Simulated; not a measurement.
System: Se³⁺ (Z = 34, 31 electrons), configuration [Ar] 3d10 4s2 4p1. Computed with the in-house radial solver: non-relativistic Kohn-Sham, PBE, spin-unpolarised, spherical densities, point nucleus.

Wanted: the electron density ρ(r) on a logarithmic scale.

The density falls from 25000 electrons/bohr³ at the inner end (r = 0.0015 bohr) to 0.001 at r = 3.30 bohr, a common measure of the size of an atom or ion. At the nucleus d ln ρ/dr is −68 per bohr, near the cusp value −2Z = −68. The steps in the slope mark the shells; the radial density has its minima at 0.066 and 0.30 bohr.

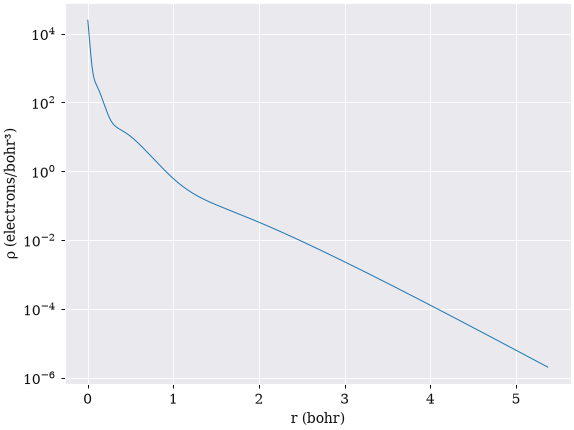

The run behind this needed 0.08 s (wall time) on one thread of Arm Neoverse V2. The host was shared, so the time is rough.
